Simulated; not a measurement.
**Formation energy and levels of the substitutional impurity Sc_Sr in SrO (Fm-3m)**

Aim: at which Fermi levels does Sc_Sr in SrO (Fm-3m) change its charge? The model is a cell of 54 host atoms with 1 Sr taken out and 1 Sc put in.

Program: an electronic-structure code. Level of theory: place-levels on r2SCAN runs: charge-transition levels and formation energies with image-charge correction and potential alignment at the atomic sites; PAW set soft_1. Results are calculated unless marked as measured.

**1. The structure**

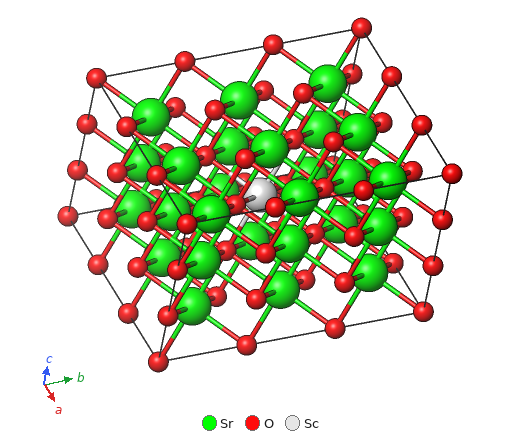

The cell as given, from a free direction (strontium green, oxygen red, scandium white). Bonds to atoms that aren't drawn are left out. Some periodic images of atoms are drawn too.

The cell holds 54 atoms: 26 Sr, 27 O and 1 Sc. Its edges and angles: a = 10.947 Å, b = 10.947 Å, c = 10.947 Å, α = 60.0°, β = 60.0°, γ = 60.0°. It derives from SrO (space group Fm-3m). Nearest the centre at fractional (0.500, 0.500, 0.500): Sc27 at 0.00 Å, O30 at 2.58 Å, O36 at 2.58 Å, O52 at 2.58 Å, O48 at 2.58 Å, O46 at 2.58 Å, O34 at 2.58 Å, Sr11 at 3.65 Å.

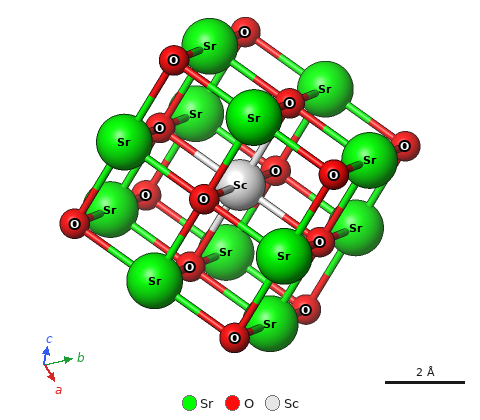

The atoms within 5 Å of the centre.

Known beforehand: the electronic dielectric constant, 3.86, and the static one, 21.43, computed on the host (DFPT, PBEsol, on the r2SCAN cell), and a cell off the functional's own equilibrium shifts the ionic part.

The cell's shortest repeat is 10.9 Å.

**2. The runs of each charge state**

A transition level is the Fermi level at which two charge states cost the same, so each charge needs its own total energy, at its own relaxed structure.

Each atom starts 0.05 Å or so off its site in a random direction: a symmetric start keeps its symmetry, and would miss off-centre moves and Jahn–Teller distortions. Forces are taken at one point at (¼, ¼, ¼). The cell holds 1 electron more than the neutral one, with a uniform background that keeps it neutral on the whole.

The sampling was tested on the host first: at the k-points planned (1x1x1 shifted 0.25 0.25 0.25) its energy lies 0.003 eV an atom from the dense-mesh value, under the bound of 0.02 eV set for this test; that bounds the host's error, not the defect's.

One state's input; the others differ in charge, spin, start and seed, and in occupations where the table says so.

qm1.relax/input.yaml

```yaml
crystal:
  lattice:
    - [0.0, 7.74040792, 7.74040792]
    - [7.74040792, 0.0, 7.74040792]
    - [7.74040792, 7.74040792, 0.0]
  atoms:
    - { symbol: Sr, position: [0.16666667, 0.16666667, 0.16666667] }
    - { symbol: O, position: [0.0, 0.0, 0.0] }
[... 6 atom lines left out ...]
    - { symbol: Sr, position: [0.16666667, 0.5, 0.5] }
[... 1 atom line left out ...]
    - { symbol: Sr, position: [0.16666667, 0.5, 0.83333333] }
[... 3 atom lines left out ...]
    - { symbol: Sr, position: [0.16666667, 0.83333333, 0.5] }
[... 2 atom lines left out ...]
    - { symbol: O, position: [0.0, 0.66666667, 0.66666667] }
[... 2 atom lines left out ...]
    - { symbol: Sr, position: [0.5, 0.16666667, 0.5] }
[... 1 atom line left out ...]
    - { symbol: Sr, position: [0.5, 0.16666667, 0.83333333] }
[... 1 atom line left out ...]
    - { symbol: Sr, position: [0.5, 0.5, 0.16666667] }
[... 1 atom line left out ...]
    - { symbol: Sc, position: [0.5, 0.5, 0.5] }
[... 1 atom line left out ...]
    - { symbol: Sr, position: [0.5, 0.5, 0.83333333] }
    - { symbol: O, position: [0.33333333, 0.33333333, 0.66666667] }
    - { symbol: Sr, position: [0.5, 0.83333333, 0.16666667] }
[... 1 atom line left out ...]
    - { symbol: Sr, position: [0.5, 0.83333333, 0.5] }
    - { symbol: O, position: [0.33333333, 0.66666667, 0.33333333] }
[... 1 atom line left out ...]
    - { symbol: O, position: [0.33333333, 0.66666667, 0.66666667] }
[... 2 atom lines left out ...]
    - { symbol: Sr, position: [0.83333333, 0.16666667, 0.5] }
[... 3 atom lines left out ...]
    - { symbol: Sr, position: [0.83333333, 0.5, 0.16666667] }
[... 1 atom line left out ...]
    - { symbol: Sr, position: [0.83333333, 0.5, 0.5] }
    - { symbol: O, position: [0.66666667, 0.33333333, 0.33333333] }
[... 1 atom line left out ...]
    - { symbol: O, position: [0.66666667, 0.33333333, 0.66666667] }
[... 3 atom lines left out ...]
    - { symbol: O, position: [0.66666667, 0.66666667, 0.33333333] }
[... 1 atom line left out ...]
    - { symbol: O, position: [0.66666667, 0.66666667, 0.66666667] }
  host:
    repeats: [3, 3, 3]
    atoms:
      - { symbol: Sr, position: [0.5, 0.5, 0.5] }
      - { symbol: O, position: [0.0, 0.0, 0.0] }
total_charge: -1
basis:
  ecutwfc: 500
  xc_grid: 2
hamiltonian:
  xc: r2scan
  pseudopotentials: { kind: paw, paw: { folder: soft_1 } }
kpoints:
  mp_grid: { grid: [1, 1, 1], shift: [0.25, 0.25, 0.25] }
scf:
  occupations: { method: fixed }
  max_iter: 100
output:
  forces: true
  charged_corrections:
    epsilon: 3.86
    static_epsilon: 21.43
    defect_position: [0.5, 0.5, 0.5]
relax:
  f_tol: 0.02
  max_steps: 80
  random_displacement: { amplitude: 0.05, seed: 7680 }
checkpoint:
  write: "../qm1.relax.run"
  compress: false
  write_wavefunctions: true
  write_every: 100000
```

Started as:

```bash
dft run input.yaml --threads 4 --pin off --max-ram 15073MiB --backend cpu --events-out ev --progress --plain --runs-dir out
```

Defect states can disperse in a cell of this size, so the energy is taken again at a 2×2×2 shifted mesh, on the relaxed structure.

The run of this state that the levels use, under r2SCAN:

qm1.point/input.yaml

```yaml
crystal:
  checkpoint: "../qm1.relax.run"
  host: checkpoint
total_charge: -1
basis:
  ecutwfc: 500
  xc_grid: 2
hamiltonian:
  xc: r2scan
  pseudopotentials: { kind: paw, paw: { folder: soft_1 } }
kpoints:
  mp_grid: { grid: [2, 2, 2], shift: [0.5, 0.5, 0.5] }
scf:
  occupations: { method: fermi_dirac, width: 0.01 }
  max_iter: 100
output:
  forces: true
  eigenvalues: true
  charged_corrections:
    epsilon: 3.86
    static_epsilon: 21.43
    defect_position: [0.5, 0.5, 0.5]
  eigenstates: { localisation: true }
  populations: true
  band_densities: [{ bands: [v1, v1] }, { bands: [c1, c1] }]
  write_density: true
  write_potential: true
  volumetric_format: npy
  elf: true
checkpoint:
  read: "../qm1.relax.run"
  write: "../qm1.point.run"
  compress: false
  write_wavefunctions: false
  write_every: 100000
```

Relaxations under r2SCAN at one point at (¼, ¼, ¼); times on 4 threads of Intel Xeon 6975P-C (Granite Rapids), shared host:

```
charge  moment (μB)  occupations    outcome  steps  largest displacement against the far atoms (Å)     time
    −1            0        fixed  converged     12                                            0.30  1.7 min
    −1            2        fixed  converged      9                                            0.29  3.7 min
     0            1        fixed  converged      9                                            0.32  3.8 min
    +1            0        fixed  converged      6                                            0.32     53 s
```

Single points under r2SCAN at a 2×2×2 shifted mesh; times on 4 threads of Intel Xeon 6975P-C (Granite Rapids), shared host:

```
charge  moment (μB)  occupations    outcome     time
    −1            0  fermi-dirac  converged     54 s
    −1            2  fermi-dirac  converged  2.3 min
     0            1  fermi-dirac  converged    2 min
    +1            0  fermi-dirac  converged     49 s
```

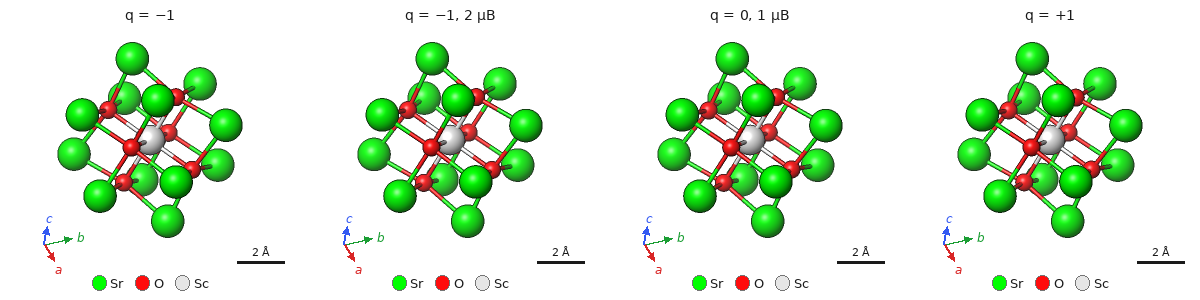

The structures near the centre after relaxation with r2SCAN, by charge.

Distances (Å) from Sc27 to the nearest atoms after relaxation with r2SCAN:

```
charge  moment (μB)      1.      2.      3.      4.      5.      6.
    −1            0  O 2.28  O 2.28  O 2.28  O 2.29  O 2.29  O 2.29
    −1            2  O 2.29  O 2.29  O 2.29  O 2.29  O 2.29  O 2.30
     0            1  O 2.26  O 2.26  O 2.29  O 2.29  O 2.29  O 2.30
    +1            0  O 2.26  O 2.26  O 2.26  O 2.26  O 2.26  O 2.27
```

**3. place-levels, r2SCAN**

A charged cell interacts with its images and the background, and its potential has another zero than the host's. place-levels removes the first by a point-charge model, screened by the static dielectric constant since the ions have relaxed around the charge, and the second by comparing potentials at atoms far from the defect.

The host is a run of the defect-free crystal in the same cutoffs, grids and k-points, so that basis and sampling errors cancel in part in the differences. Its band edges come from a run of the primitive cell that searches the zone for them. Chemical potentials are energies per atom of Sr (fcc) and Sc (hcp), run with the same functional and cutoff.

levels.point.yaml

```yaml
host:
  run: host.point.run
  levels_from: { run: edges.point.run }
states: [qm1.point.run, qm1_M2.point.run, q0_M1.point.run, qp1.point.run]
geometry_from:
  qm1.point.run: qm1.relax.run
  qm1_M2.point.run: qm1_M2.relax.run
  q0_M1.point.run: q0_M1.relax.run
  qp1.point.run: qp1.relax.run
chemical_potentials:
  Sr:
    energy: -3555.131429
    dataset: "<sha256 of the dataset>"
  Sc:
    energy: -2140.560492
    dataset: <sha256 of the dataset>
epsilon: 3.86
static_epsilon: 21.43
vertical:
  - { from: qm1.point.run, to: qm1.point_neutral.run }
  - { from: qm1_M2.point.run, to: qm1_M2.point_neutral.run }
  - { from: qp1.point.run, to: qp1.point_neutral.run }
```

Started as:

```bash
dft place-levels levels.point.yaml -- --threads 4 --pin off --max-ram 15073MiB
```

Numbers of over 12 decimals in the logs are rounded to 6 here.

The program printed:

```text
[... repeated set-up lines and file paths are left out, and long positions are rounded to six places ...]
(+1/0) 3.839 eV above the valence edge (+3.911 eV without the band-filling correction), in the conduction band
(0/-1) 3.852 eV above the valence edge (+4.094 eV without the band-filling correction), in the conduction band
formation energy of charge +1: -3.268 eV with the Fermi level at the valence edge
formation energy of charge 0: +0.571 eV with the Fermi level at the valence edge
formation energy of charge -1: +4.423 eV with the Fermi level at the valence edge
vertical -1 to 0: no energy, since no alignment is typed
  the change from vertical[0].from (qm1.point.run) to vertical[0].to (qm1.point_neutral.run): by its potential at epsilon 3.86 it is spread over the cell along a vector, with an rms radius of about 7.5 Å (4.3 4.3 4.3 Å across the planes of the cell's [...]
vertical -1 to 0: no energy, since no alignment is typed
  the change from vertical[1].from (qm1_M2.point.run) to vertical[1].to (qm1_M2.point_neutral.run): by its potential at epsilon 3.86 it stands at 0.500 0.501 0.498, with an rms radius of about 6.0 Å (3.5 3.5 3.5 Å across the planes of the cell's vectors); [...]
vertical +1 to 0: no energy, since no alignment is typed
  the change from vertical[2].from (qp1.point.run) to vertical[2].to (qp1.point_neutral.run): by its potential at epsilon 3.86 it is spread over the cell along a vector, with an rms radius of about 7.5 Å (4.3 4.3 4.3 Å across the planes of the cell's [...]
  edges by r2scan of host.levels_from (edges.point.run), its mesh sampled to repeats of 32.84 Å (the valence edge +0.086 eV and the conduction edge -0.223 eV from those of the host's own run), gap 3.799 eV; the host is sampled to repeats of 21.89 Å
  the defect's cells are sampled to repeats of 21.89 Å, like sampling
  charge +1: -110027.1597 eV with its correction of +0.030 eV, at epsilon 21.43, aligned at sites: -0.0699 eV, mean over 21 atomic sites at or beyond 5.47 Å from the defect at [0.5000, 0.5000, 0.5000], with +0.000000 for the charge's moments and without [...]
  charge 0: +0.000 eV for its dipole among its images, +0.000 omitted
  states[2] (q0_M1.point.run): levels filled in part (TS 0.002 eV): its energy is of no whole electron's
  charge -1: -110004.1228 eV with its correction of +0.142 eV, at epsilon 21.43, aligned at sites: -0.0426 eV, mean over 21 atomic sites at or beyond 5.47 Å from the defect at [0.5000, 0.5000, 0.5000], with +0.000000 for the charge's moments and without [...]
  states[0] (qm1.point.run): levels filled in part (TS 0.002 eV): its energy is of no whole electron's
  charge -1: states[1] (qm1_M2.point.run) stands 0.303 eV higher, with a moment of 2.00 μB against 0.00
  states[1] (qm1_M2.point.run): levels filled in part (TS 0.005 eV): its energy is of no whole electron's
  of states[3] (qp1.point.run): how wide its charge is, is not read beside other atoms or cores, and a band state would take no correction. [...]
  of states[2] (q0_M1.point.run): a band-filling correction moves a carrier to the host's band edge, which changes its energy by -0.073 eV; [...]
  of states[0] (qm1.point.run): it parts from the run at its places by a charge that spreads by about 4.3 Å along one vector (1.5 Å or more is wide), by its potential at epsilon 3.86, taken for that of held ions (one typed too small widens it), where the cell [...]
  of states[1] (qm1_M2.point.run): it parts from the run at its places by a charge that spreads by about 3.5 Å along one vector (1.5 Å or more is wide), by its potential at epsilon 3.86, taken for that of held ions (one typed too small widens it), where the [...]
  vertical[0].from (qm1.point.run): levels filled in part (TS 0.002 eV): its energy is of no whole electron's
  of vertical[0].from (qm1.point.run): it parts from the run at its places by a charge that spreads by about 4.3 Å along one vector (1.5 Å or more is wide), by its potential at epsilon 3.86, taken for that of held ions (one typed too small widens it), where [...]
  of vertical[0].to (qm1.point_neutral.run): its moments are held at its close (magnetization.spin_locking), by a field of 0.072 eV a Bohr magneton, and its energy and levels are of the state that this holds: a run that lets them go can end lower; [...]
  vertical[1].from (qm1_M2.point.run): levels filled in part (TS 0.005 eV): its energy is of no whole electron's
  of vertical[1].from (qm1_M2.point.run): its moments are held at its close (magnetization.spin_locking), by a field of 0.250 eV a Bohr magneton, and its energy and levels are of the state that this holds: a run that lets them go can end lower; [...]
  vertical[1].to (qm1_M2.point_neutral.run): levels filled in part (TS 0.003 eV): its energy is of no whole electron's
  of vertical[1].to (qm1_M2.point_neutral.run): its moments are held at its close (magnetization.spin_locking), by a field of 0.069 eV a Bohr magneton, and its energy and levels are of the state that this holds: a run that lets them go can end lower; [...]
  of vertical[2].from (qp1.point.run): it parts from the run at its places by a charge that spreads by about 4.3 Å along one vector (1.5 Å or more is wide), by its potential at epsilon 3.86, taken for that of held ions (one typed too small widens it), where [...]
  vertical[2].to (qp1.point_neutral.run): levels filled in part (TS 0.003 eV): its energy is of no whole electron's
  of vertical[2].to (qp1.point_neutral.run): its moments are held at its close (magnetization.spin_locking), by a field of 0.082 eV a Bohr magneton, and its energy and levels are of the state that this holds: a run that lets them go can end lower; [...]
```

It took 0.4 s on 4 threads of Intel Xeon 6975P-C (Granite Rapids), shared host.

(Part 1 of 2 ends here.)

[Logs are printed without paths, hosts, clocks, repeated set-up lines and the standing remarks that a program may print on its own settings, such as how far it seeks lower states.]

[Hosts, paths, dates, database ids (printed as entryN), source tags and the programs' standing remarks are cut or masked in the printed files.]

[Where a table of states has a column of steps, it counts the stored structures, which are thinned; the runs took as many ionic steps or more.]

[A defect's name tells the site on which it was built; relaxed atoms can leave that site.]

[For some hosts the program warned that the k-mesh of the response run may be too coarse for force constants and the static dielectric constant; such warnings are not shown here.]
